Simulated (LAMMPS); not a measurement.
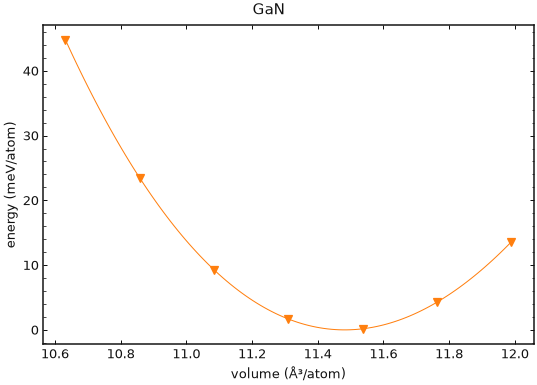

Plotted: energy against volume for GaN, space group P6_3mc (No. 186).

Starting cell:
```
Ga N
1.0
     3.18000    0.00000    0.00000
    -1.59000    2.75396    0.00000
     0.00000    0.00000    5.16600
Ga N
2 2
Direct
  0.66667 0.33333 0.50000
  0.33333 0.66667 0.00000
  0.66667 0.33333 0.87500
  0.33333 0.66667 0.37500
```

How it was computed, with LAMMPS 22 Jul 2025 update 4: interatomic potential or force field; energies at scaled volumes of the given cell, shape and fractions fixed unless a setting frees them, counted from the fit's minimum, third-order Birch-Murnaghan fit.

```json
{"setting": "method", "value": "Stillinger-Weber"}
{"setting": "potentials", "value": "GaN.sw"}
```

From this curve and the settings, what does the calculation give for the pressure at the same points?

The pressure falls from 17.95 GPa at volume 10.63 Å³/atom to −8.40 GPa at 11.99 Å³/atom, and changes sign near 11.48 Å³/atom.

```
volume (Å³/atom)  pressure (GPa)
           10.63           17.95
           10.86           12.46
           11.08            7.61
           11.31            3.18
           11.54           -0.95
           11.76           -4.81
           11.99           -8.40
```

Keep in mind: shape and atomic fractions are frozen while scaling, which makes layered, chain and framework solids too stiff.

Cost: the LAMMPS run behind this took 0.1 s of wall time on one thread of Arm Neoverse V1. The command was `lmp -in in.lammps -log none -nocite`. The host was shared, so the time is rough.
